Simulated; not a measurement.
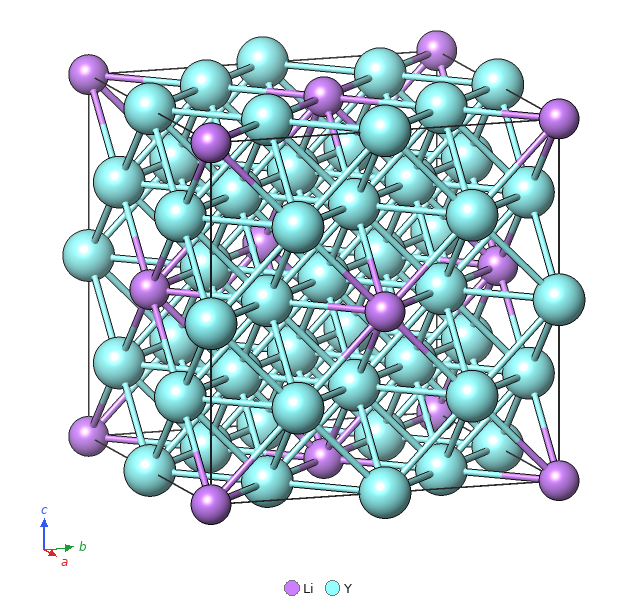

Ball-and-stick representation of a periodic structure, projected slightly off an axis. Lines trace the edges of the conventional unit cell. Cell: a = 10.00 Å, b = 10.00 Å, c = 10.00 Å, α = 90.00°, β = 90.00°, γ = 90.00°.

The initial geometry was a structure type filled with these elements by a generator (whether the compound takes this form wasn't checked). Earlier steps of the study, as a rule a relaxation of our own, may have changed the cell and positions, so they can lie some per cent off the listed ones. It went into a calculation with the program.

> What is this?

The stoichiometry is LiY₇. Its lattice is face-centred cubic, its space group Fm-3m (No. 225). One cell contains 4 Li, 28 Y, 32 atoms in all. Li is linked to twelve Y in a cuboctahedral arrangement at about 3.5 Å. Y takes two kinds of site: 24d with ten Y and two Li in a cuboctahedral arrangement (about 3.5 Å to Y, 3.5 Å to Li); 4b with twelve Y in a cuboctahedral arrangement at about 3.5 Å. The bonds build a three-dimensional framework.

The calculation used DFT PBE, scalar-relativistic, plane waves, PAW, with wavefunction cutoff 420 eV, k-points about 0.14 Å⁻¹ apart, Gaussian smearing of 0.1 eV, no spin polarisation.

> How large a gap does the method give, if there is one?

A metal: bands cross the Fermi level.

> What net charge does each kind of atom have (Bader)?

Li +0.82 e; Y -0.13 to +0.03 e.

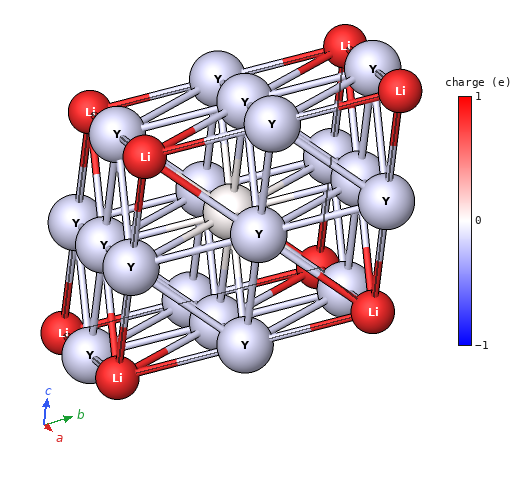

The atoms coloured by those charges. The run's cell of 8 atoms is drawn, so axes and origin can differ from the first picture.

> Is this an equilibrium geometry for the method given?

Yes. All forces vanish to within 0.01 eV/Å. The pressure is 0.0 GPa, close to zero.

Time and hardware: the PBE single point behind this (8 atoms in its input) took 1.7 min of wall time on one thread of AMD EPYC 7B13 (Zen 3), with a peak memory of 0.98 GiB. Command: `dft run input.yaml --threads 1 --pin off --max-ram 2560MiB --backend cpu --events-out ev --progress --plain --runs-dir out`. The host was shared, and the program was a development build.
